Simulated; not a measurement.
# O vacancy in Sr₂SnO₄: how the atoms around it move

An O vacancy in Sr₂SnO₄, a crystal with space group I4/mmm: charge state −1, in a supercell of 55 atoms whose total spin moment was set to 1 μB. The atoms were relaxed with PBEsol.

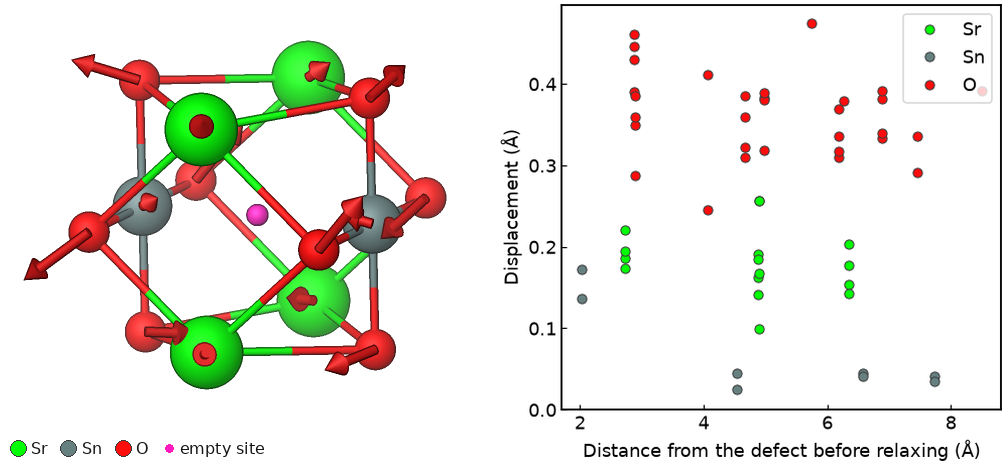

Left: the surroundings of the defect before relaxing, with arrows 3 times as long as the displacements. Right: how far each atom moves.

The nearest neighbours of the empty site are two Sn. Their distance from it shrinks from 2.03 to 1.89 Å on average. The largest displacement is 0.47 Å; beyond 4.1 Å, half the shortest distance between a defect and its periodic image, no atom moves by more than 0.48 Å.

Run time: 6.2 min on 4 threads of Arm Neoverse V1, shared host (relaxation of atoms, PBEsol, spin-polarised, Sr16Sn8O31, 55 atoms, charge -1, k-mesh 1×1×1, cutoff 420 eV).
